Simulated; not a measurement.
## Single-point calculation, with input and output: Sn

System: Sn (slab, 12 atoms in the cell).
Method: DFT PBE+D3(BJ), scalar-relativistic, plane waves, PAW, no spin polarisation.

The structure derives from an entry of the Crystallography Open Database. It belongs to a series of runs on one base structure; here: the slab at its places in the relaxed adsorbed structure. Figures and captions count atoms from 1; the log counts them from 0 in places.

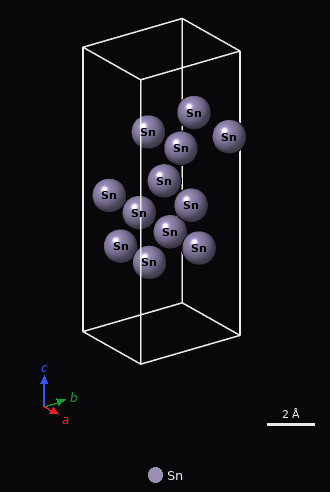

Figure 1. The structure (spheres-only view of the cell of the calculation, with the vacuum cut short, seen slightly off an axis). An atom can appear more than once, as a periodic image.

**Input file**
```yaml
crystal:
  lattice:
    - [6.513282556, 0.0, 0.0]
    - [-3.256641278, 6.0107644537, 0.0]
    - [0.0, 0.0, 25.4489561057]
  atoms:
    - { symbol: Sn, position: [0.14677444, 0.29354888, 0.3143547408] }
    - { symbol: Sn, position: [0.14677444, 0.79354888, 0.3143547408] }
    - { symbol: Sn, position: [0.64677444, 0.29354888, 0.3143547408] }
    - { symbol: Sn, position: [0.64677444, 0.79354888, 0.3143547408] }
    - { symbol: Sn, position: [0.3629046576, 0.6082472112, 0.4251459896] }
    - { symbol: Sn, position: [0.2755676111, 0.1046746874, 0.4200296699] }
    - { symbol: Sn, position: [0.842085712, 0.6003731922, 0.410261753] }
    - { symbol: Sn, position: [0.7792608591, 0.1142005845, 0.4180807642] }
    - { symbol: Sn, position: [0.4491015426, 0.8572705302, 0.5371422375] }
    - { symbol: Sn, position: [0.4715912655, 0.3843871617, 0.5282273978] }
    - { symbol: Sn, position: [0.9529096926, 0.919701639, 0.5205047288] }
    - { symbol: Sn, position: [0.9522797163, 0.4332313765, 0.5247582576] }
basis:
  ecutwfc: 420
kpoints:
  mp_grid: { grid: [3, 3, 1] }
hamiltonian:
  xc: pbe
  dispersion: d3bj
scf:
  occupations: { method: gaussian, width: 0.1 }
output:
  forces: true
  eigenvalues: true
  write_density: true
  volumetric_format: npy
efield:
  axis: 3
  dipole_correction: true
  ramp_width: 0.04
```

Run on 4 threads of AMD EPYC (Zen 5), 32 GiB of memory available, shared host.

Command:
```bash
dft run input.yaml --threads 4 --pin off --max-ram 10240MiB --backend cpu --events-out ev --progress --plain --runs-dir out
```

**What the program printed**
```
Engine: dft, x86_64-unknown-linux-gnu
Pseudopotentials: kind: paw
Pseudopotential: Sn, paw, valence charge 14, recommended cutoff 420 eV (normal), Sn.paw
Functional definition: PBE
  parameter kappa = 0.804
  parameter beta = 0.06672455060314922
  exchange = pbe_x(kappa = kappa, mu = beta*pi^2/3)
  correlation = pbe_c(beta = beta)
Crystal: 12 atoms, lattice volume = 996.322 Å³
Basis set: ecut = 420 eV, 19487 PW (Γ), exchange–correlation on 90×96×360 points (8 copies of the dense FFT grid, shifted against one another)
Bands: 101, of which v1, the nominal top of the filled ones, is band 84 counted from 1 (83 counted from 0)
Symmetry: 1 space group operations
Space group: P1 (ITA 1), of the structure as read, at distance tolerance 1.0e-4 Å
k-points: 5 of 9 (time reversal used)
Non-local potential: Sn, projectors of the file, l = 0: 2, l = 1: 2, l = 2: 2, l = 3: 2
PAW form: soft (Blöchl's): semilocal exchange-correlation on the pseudo side does not see the compensation charge
PAW one-centre angular grid: Sn, 590 points (default); XC on 64 Gauss nodes
Initial density: superposition of atomic densities (neutral atoms: chi_scale 0, normalization atom), corrected by the library's trained network
Initial wavefunctions: pseudopotential atomic-orbital guess
Functional: x = pbe(κ = 0.804, μ = 0.2195149727645171), c = pbe(β = 0.06672455060314922)
SCF iter   1: F=—  HF=-72291.260547 eV  |F-HF|=—  |Δ(HF+E_count)|=         —  Δρ=1.44e-3  dr2=3.88e-2  ethr=1.77e-3  p=0.010 e·Å  D=1.76e-3 V/Å  ΔV_dip=-0.04 eV  dr2_dipole=1.46e-4  V_vac-E_F(+/−)=4.06/4.10 eV  ⟨swp⟩=8.2  Hψ=2017  notcnv=0
efield: sawtooth ramp at fractional position 0.9057 (placed from the atoms, in the widest stretch of the axis that holds none; the zero of the levels goes with the place), width 0.0400; the density the first Hamiltonian is built on has a dipole p = 0.010 e·Å; the dipole correction subtracts the counter field D = 1.76e-3 V/Å, which shifts the + side's vacuum level by -0.04 eV against the − side's; the planar-averaged density in the ramp window peaks in size at 3.4e-6 e/Å³
preconditioner: auto → LDOS  [metal: Δε(μ)=0.086 eV  Ē_g=18.734 eV  σ=0.100 eV  W_gap=0.44  n_scr=136 (ndim 8)  ℏωp=15.2 eV  f_vac=0.618  D(μ)=8.27/eV (n_scr^D=38)  β→1.0]
SCF iter   2: F=—  HF=-72291.253673 eV  |F-HF|=—  |Δ(HF+E_count)|=   6.87e-3  Δρ=9.11e-4  dr2=8.61e-3  ethr=2.31e-5  p=0.004 e·Å  D=7.34e-4 V/Å  ΔV_dip=-0.02 eV  dr2_dipole=1.49e-6  V_vac-E_F(+/−)=4.03/4.05 eV  ⟨swp⟩=3.0  Hψ=1021  notcnv=0  defer=16
SCF iter   3: F=—  HF=-72291.251357 eV  |F-HF|=—  |Δ(HF+E_count)|=   2.32e-3  Δρ=3.01e-4  dr2=1.16e-3  ethr=5.12e-6  p=0.004 e·Å  D=6.75e-4 V/Å  ΔV_dip=-0.02 eV  dr2_dipole=1.39e-5  V_vac-E_F(+/−)=4.04/4.05 eV  ⟨swp⟩=2.0  Hψ=879  notcnv=0  defer=16
SCF iter   4: F=—  HF=-72291.251100 eV  |F-HF|=—  |Δ(HF+E_count)|=   2.57e-4  Δρ=8.53e-5  dr2=1.08e-4  ethr=6.92e-7  p=0.003 e·Å  D=6.24e-4 V/Å  ΔV_dip=-0.02 eV  dr2_dipole=3.02e-10  V_vac-E_F(+/−)=4.04/4.05 eV  ⟨swp⟩=2.0  Hψ=878  notcnv=0  defer=16
SCF iter   5: F=—  HF=-72291.251094 eV  |F-HF|=—  |Δ(HF+E_count)|=   5.91e-6  Δρ=3.75e-5  dr2=3.38e-5  ethr=6.45e-8  p=0.003 e·Å  D=5.89e-4 V/Å  ΔV_dip=-0.01 eV  dr2_dipole=8.86e-7  V_vac-E_F(+/−)=4.04/4.05 eV  ⟨swp⟩=2.0  Hψ=880  notcnv=0  defer=16
SCF iter   6: F=—  HF=-72291.251040 eV  |F-HF|=—  |Δ(HF+E_count)|=   5.37e-5  Δρ=1.01e-5  dr2=1.96e-6  ethr=2.01e-8  p=0.003 e·Å  D=5.75e-4 V/Å  ΔV_dip=-0.01 eV  dr2_dipole=1.38e-8  V_vac-E_F(+/−)=4.04/4.05 eV  ⟨swp⟩=3.0  Hψ=992  notcnv=0  defer=16
SCF iter   7: F=—  HF=-72291.251041 eV  |F-HF|=—  |Δ(HF+E_count)|=   7.54e-7  Δρ=4.61e-6  dr2=4.00e-7  ethr=1.17e-9  p=0.003 e·Å  D=5.69e-4 V/Å  ΔV_dip=-0.01 eV  dr2_dipole=1.99e-11  V_vac-E_F(+/−)=4.04/4.05 eV  ⟨swp⟩=2.0  Hψ=879  notcnv=0  defer=16
SCF iter   8: F=-72291.251041 eV  HF=-72291.251041 eV  |F-HF|=2.05e-8  |Δ(HF+E_count)|=   6.53e-8  Δρ=1.73e-6  dr2=4.22e-8  ethr=5.95e-11  p=0.003 e·Å  D=5.69e-4 V/Å  ΔV_dip=-0.01 eV  dr2_dipole=1.10e-11  V_vac-E_F(+/−)=4.04/4.05 eV  ⟨swp⟩=17.0  Hψ=2500  notcnv=0
SCF 1 converged in 8 iterations: F = -72291.251041 eV  dr2 = 4.22e-8
  greatest PAW one-centre occupation: 0.991 electrons in one spin orbital (limit 2), on the Sn atom at site 7 (counted from 0), in its partial waves of l = 2
SCF converged after 8 iterations
Free energy (F): -72291.251041 eV
Harris-Foulkes:  -72291.251041 eV  (|F-HF|=2.05e-8)
Internal energy: -72291.208297 eV  (E = F + TS)
E sigma→0 (E₀):  -72291.229669 eV
Entropy (-TS):   -0.042744 eV (-3.562 meV/atom)
Fermi energy:    0.869829 eV
Dipole field:    D = 0.000571 V/Å  (p = 0.003142 e·Å, saw-weighted, corrected)
Work function:   Φ+ = 4.0379 eV   Φ− = 4.0524 eV
Levels:          The Fermi level and band energies are counted from a zero that moves with the ramp; work functions are not
--- Per-component energies (eV) ---
  E_band       = -2650.830963
  E_kinetic    = 2228.381559
  E_local      = -142591.712585  (includes V_loc(G=0)·N_el)
  E_nonlocal   = -392.684605
  E_hartree    = 71743.730872
  E_xc         = -4591.615758
  E_vxc        = -1151.133985  (∫ρ·V_xc dr)
  E_paw        = -49615.799378  (= ΣΔE_a)
  E_vpaw       = -4231.152762  (= ΣTr[D̂ρ^β])
  E_aug_tail   = -0.000005  (compensation charges beyond the density's cutoff)
  E_efield     = 0.000001  (sawtooth field / dipole correction)
  E_vefield    = 0.013709  (∫n·V_field dr)
  E_ewald      = 50931.830396
  E_disp       = -3.338794  (pairwise vdW)
  E_smearing   = -0.042744  (= −TS)
  E_closure    = 0.000000  (closes the sum)
  Σ components = -72291.251041   (vs F -72291.251041, Δ=0.00e0)
--- Forces (eV/Å), atoms counted from 1 ---
  atom   1  Sn     0.06824738    -0.05369143     0.11351305
  atom   2  Sn     0.11160940     0.27528986    -0.25202458
  atom   3  Sn    -0.01495758    -0.19216141    -0.23906342
  atom   4  Sn    -0.09156872     0.14772467    -0.01594976
  atom   5  Sn    -0.07585707    -0.04218198     0.02084931
  atom   6  Sn    -0.09437355     0.01614322    -0.06628383
  atom   7  Sn     0.06467088     0.10333800     0.62063055
  atom   8  Sn     0.08772731    -0.13918707     0.23839585
  atom   9  Sn    -0.08944625     0.01122944    -0.21907267
  atom  10  Sn    -0.50228872    -0.04846386     0.04092445
  atom  11  Sn     0.18721809     0.06256900    -0.06438785
  atom  12  Sn     0.34902063    -0.14061042    -0.17753278
  max |Σ_I F_I| component: 1.99e-6 eV/Å
--- Band table (eV; the first three rows and the last of 5) ---
  k-point 0: bands = ["-20.8176", "-20.8051", "-20.7904", "-20.7850", "-20.7797", "-20.7709", "-20.7672", "-20.7563", "-20.7485", "-20.7463", "-20.7371", "-20.7352", "-20.7292", "-20.7281", "-20.7196", "-20.7157", "-20.7128", "-20.7105", "-20.7051", "-20.6998", "-20.6972", "-20.6918", "-20.6861", "-20.6811", "-20.6782", "-20.6703", "-20.6696", "-20.6674", "-20.6619", "-20.6563", "-20.6541", "-20.6493", "-20.6447", "-20.6348", "-20.6297", "-20.6275", "-20.6216", "-20.6130", "-20.5990", "-20.5941", "-20.5824", "-20.5762", "-20.5734", "-20.5707", "-20.5679", "-20.5654", "-20.5511", "-20.5462", "-20.5438", "-20.5355", "-20.5295", "-20.5184", "-20.5169", "-20.5109", "-20.5074", "-20.4984", "-20.4929", "-20.4803", "-20.4746", "-20.4691", "-10.0419", "-8.7734", "-6.8868", "-6.1669", "-5.9750", "-5.8887", "-5.7448", "-5.2098", "-5.1455", "-4.9520", "-4.2142", "-4.0798", "-3.2442", "-3.0972", "-3.0731", "-2.4923", "-2.2377", "-1.7853", "-1.7569", "-1.6549", "-1.4697", "-1.4098", "0.3421", "1.2990", "1.6925", "1.7461", "1.9795", "2.2712", "2.3122", "2.9658", "3.0675", "3.4244", "3.8429", "4.1285", "4.2766", "4.3497", "4.5066", "4.6340", "4.8136", "5.1697", "5.2873"]
  k-point 1: bands = ["-20.8096", "-20.7981", "-20.7865", "-20.7664", "-20.7624", "-20.7589", "-20.7503", "-20.7430", "-20.7400", "-20.7325", "-20.7302", "-20.7255", "-20.7233", "-20.7190", "-20.7163", "-20.7118", "-20.7091", "-20.7062", "-20.7014", "-20.6967", "-20.6938", "-20.6886", "-20.6833", "-20.6798", "-20.6767", "-20.6719", "-20.6701", "-20.6642", "-20.6610", "-20.6593", "-20.6535", "-20.6484", "-20.6453", "-20.6401", "-20.6341", "-20.6231", "-20.6193", "-20.6120", "-20.6079", "-20.6028", "-20.5975", "-20.5964", "-20.5919", "-20.5853", "-20.5751", "-20.5675", "-20.5666", "-20.5578", "-20.5486", "-20.5431", "-20.5371", "-20.5277", "-20.5227", "-20.5153", "-20.5097", "-20.5024", "-20.4983", "-20.4899", "-20.4812", "-20.4670", "-9.5639", "-8.3228", "-8.1192", "-6.9517", "-6.6672", "-6.4141", "-5.8402", "-5.3381", "-5.1936", "-5.0681", "-3.9222", "-3.8345", "-2.4315", "-2.1834", "-2.0505", "-1.5764", "-1.4691", "-1.3539", "-1.0077", "-0.6603", "-0.3526", "-0.1066", "0.2880", "0.5708", "0.8233", "1.1766", "1.4504", "1.8078", "1.8488", "1.9760", "2.3494", "2.6808", "2.8747", "3.0439", "3.4030", "3.5433", "3.8161", "4.1150", "4.5492", "4.7861", "4.9060"]
  k-point 2: bands = ["-20.7869", "-20.7828", "-20.7690", "-20.7629", "-20.7590", "-20.7513", "-20.7456", "-20.7399", "-20.7360", "-20.7324", "-20.7290", "-20.7229", "-20.7204", "-20.7177", "-20.7156", "-20.7096", "-20.7076", "-20.7023", "-20.7000", "-20.6961", "-20.6928", "-20.6891", "-20.6839", "-20.6786", "-20.6757", "-20.6703", "-20.6656", "-20.6625", "-20.6608", "-20.6564", "-20.6523", "-20.6469", "-20.6406", "-20.6333", "-20.6311", "-20.6255", "-20.6213", "-20.6153", "-20.6123", "-20.6060", "-20.6035", "-20.6004", "-20.5994", "-20.5938", "-20.5765", "-20.5726", "-20.5693", "-20.5598", "-20.5519", "-20.5445", "-20.5402", "-20.5341", "-20.5309", "-20.5272", "-20.5192", "-20.5139", "-20.5042", "-20.4960", "-20.4821", "-20.4792", "-9.5192", "-8.2665", "-7.9125", "-6.8209", "-6.6952", "-6.5036", "-6.3532", "-5.7777", "-5.1518", "-4.8668", "-4.4445", "-3.9324", "-2.3563", "-2.2309", "-2.0994", "-1.6847", "-1.1477", "-0.9026", "-0.6175", "-0.3259", "-0.0875", "0.1783", "0.3950", "0.7028", "0.9315", "1.1872", "1.5044", "1.7741", "1.8442", "2.3059", "2.4033", "2.8474", "2.9702", "3.4510", "3.6179", "3.7958", "3.9121", "4.0908", "4.3952", "4.6276", "4.8606"]
  k-point 4: bands = ["-20.7890", "-20.7725", "-20.7707", "-20.7623", "-20.7602", "-20.7539", "-20.7449", "-20.7369", "-20.7353", "-20.7312", "-20.7277", "-20.7230", "-20.7189", "-20.7168", "-20.7126", "-20.7092", "-20.7066", "-20.7035", "-20.6974", "-20.6937", "-20.6916", "-20.6871", "-20.6840", "-20.6823", "-20.6780", "-20.6732", "-20.6687", "-20.6658", "-20.6584", "-20.6555", "-20.6502", "-20.6470", "-20.6416", "-20.6351", "-20.6314", "-20.6234", "-20.6210", "-20.6171", "-20.6152", "-20.6120", "-20.6044", "-20.6004", "-20.5947", "-20.5892", "-20.5803", "-20.5782", "-20.5688", "-20.5612", "-20.5509", "-20.5434", "-20.5406", "-20.5370", "-20.5312", "-20.5241", "-20.5188", "-20.5134", "-20.5058", "-20.4925", "-20.4860", "-20.4807", "-9.5195", "-8.2744", "-7.9274", "-6.7949", "-6.6639", "-6.4969", "-6.3607", "-5.6120", "-5.3328", "-4.9572", "-4.4172", "-3.9917", "-2.3628", "-2.1260", "-2.0473", "-1.6901", "-1.2663", "-0.8871", "-0.5992", "-0.2375", "-0.1085", "0.2202", "0.4358", "0.7915", "0.8468", "1.3516", "1.5237", "1.6504", "1.8476", "2.3219", "2.3824", "2.7370", "2.9637", "3.4224", "3.6134", "3.7583", "3.9123", "4.0372", "4.4018", "4.6477", "4.8355"]
```

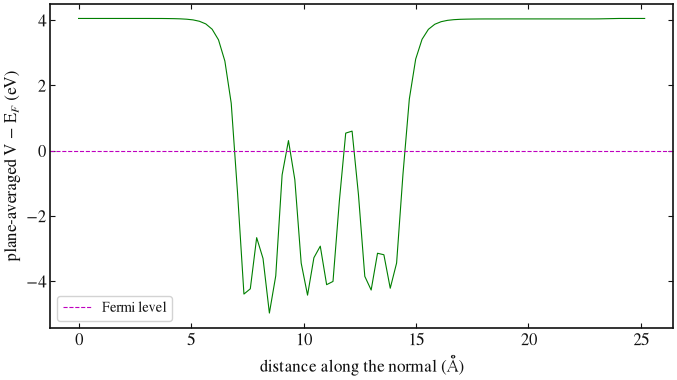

Figure 2. Plane average of the electrostatic potential energy of an electron across the cell, from the Fermi level. The vacuum level lies 4.04 eV above the Fermi level.

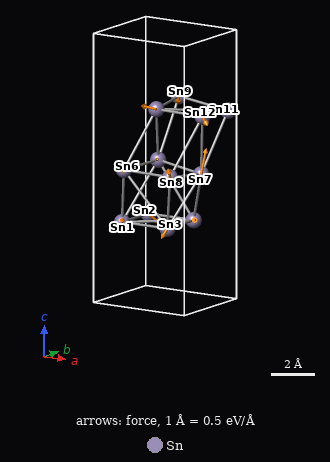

Figure 3. Forces on the atoms as orange arrows (ball-and-stick view of the cell of the calculation, with the vacuum cut short, seen slightly off an axis; atoms are numbered from 1 in the order of the input). The largest act on Sn7 (0.63 eV/Å); Sn10 (0.51 eV/Å); Sn12 (0.42 eV/Å); Sn2 (0.39 eV/Å), among others. The geometry is not a stationary point of this energy.

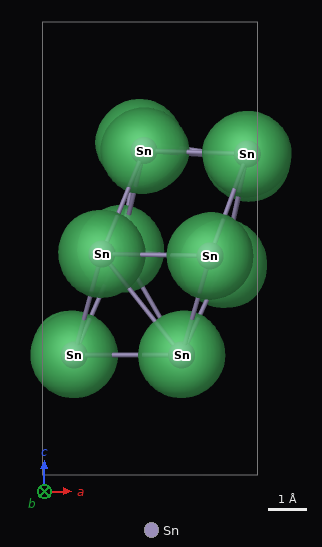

Figure 4. Isosurface of the valence pseudo-density at 0.3 e/Å³ (green), seen along the b axis. Sticks mark near contacts. At this value the density breaks into separate islands; it holds about 80 % of the electrons treated as valence (semicore included). It is pinched off along the Sn–Sn (2.99 Å), Sn–Sn (3.07 Å), Sn–Sn (3.13 Å) and Sn–Sn (3.17 Å) contacts. On the grid the lowest density along these lines, outside the cores, is 0.25 e/Å³ (Sn–Sn, 2.99 Å), 0.23 e/Å³ (Sn–Sn, 3.07 Å), 0.2 e/Å³ (Sn–Sn, 3.13 Å) and 0.19 e/Å³ (Sn–Sn, 3.17 Å). The fields are those of the smooth PAW valence density.

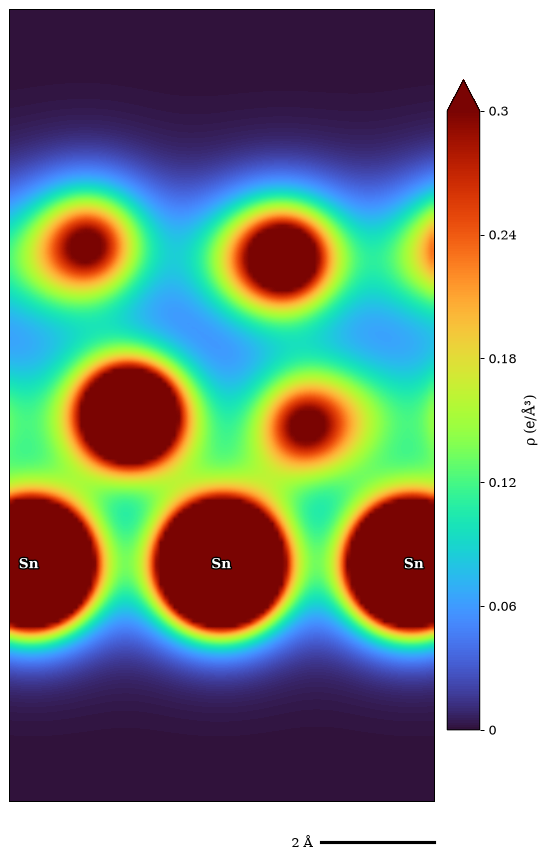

Figure 5. Valence charge density (pseudo) on the (100) plane of the calculation cell, a cut from vacuum to vacuum. The density dies away to nearly zero in the vacuum.

**Results in brief**

| quantity | value |
| --- | --- |
| outcome | converged |
| electrons treated | 168 |
| free energy | −72291.2510 eV |
| work function, top face | 4.04 eV |
| work function, bottom face | 4.05 eV |
| Fermi energy | 0.870 eV |
| gap on the k-point mesh | none (metallic) |
| work function (upper face) | 4.04 eV |
| largest force (length of the vector) | 0.632 eV/Å |
| wall time | 4.5 s (CPU time 17 s) |
| peak memory | 2.1 GiB |
